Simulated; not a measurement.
# KMgCl₃: crystal structure

KMgCl₃, orthorhombic, space group Pnma (No. 62), with a = 7.019 Å, b = 9.899 Å and c = 6.936 Å. This is the relaxed structure, by r²SCAN.

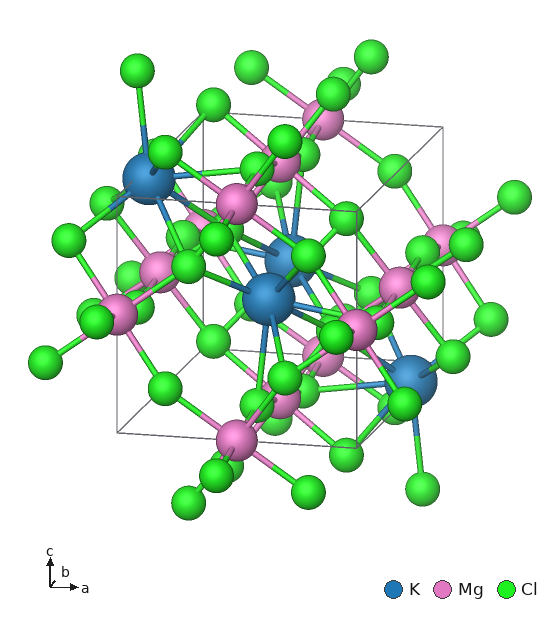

Thin lines mark the conventional cell. Atoms beyond the cell are drawn where they complete the neighbours of those inside.

## Read from the plot

1. How many Cl atoms surround each K, and how far away?
2. How many Cl atoms surround each Mg, and how are they arranged?

## Answers

1. Eight Cl, four at 3.14–3.20 Å and four at 3.38 Å.
2. Six Cl, at the corners of an octahedron, 2.51–2.52 Å away.

Whether KMgCl₃ takes this structure at room conditions isn't tested here.

Run time: 2.3 min on 4 threads of Arm Neoverse V2, shared host (cell relaxation, r2SCAN, KMgCl3, 20 atoms, k-mesh 4×3×4, cutoff 500 eV).
